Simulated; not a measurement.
# GdB₄: which moments are parallel?

GdB₄, tetragonal, space group P4/mbm (No. 127). Collinear spins, PBEsol+U. Red arrows stand for moments up, blue ones for moments down; the arrows' direction in space is only a way to draw them. Other atoms are drawn small. Thin lines mark a cell that repeats in the calculation.

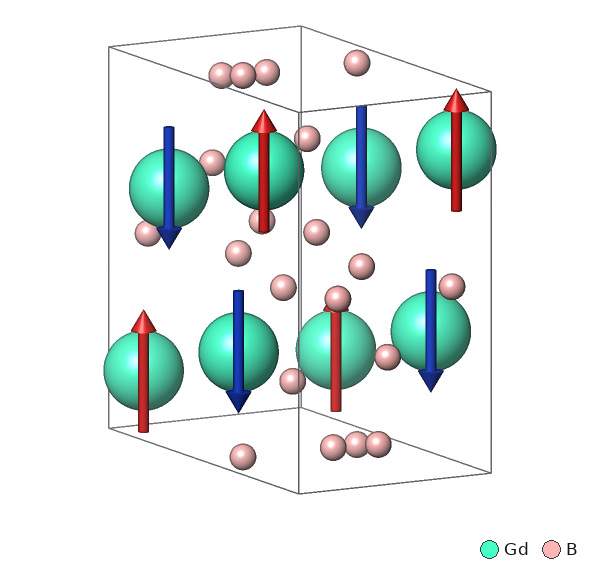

The Gd atoms carry 6.99 μB each, as the program attributes them to the atoms. Counted once each, as many moments point up as down, so the order is antiferromagnetic; the picture shows some atoms more than once. Seen from any one Gd atom, of the 5 Gd at 3.69 Å, 1 is parallel and 4 antiparallel; both Gd at 4.05 Å are parallel; both Gd at 5.23 Å are parallel. One run doesn't tell whether another order has a lower energy.

Measured cost: 4 s on 1 × NVIDIA GB200 (shared by up to 2 runs) with 32 threads of Arm Neoverse V2, shared host (SCF, PBEsol+U, spin-polarised, GdB4, 20 atoms, k-mesh 6×6×12, cutoff 420 eV).
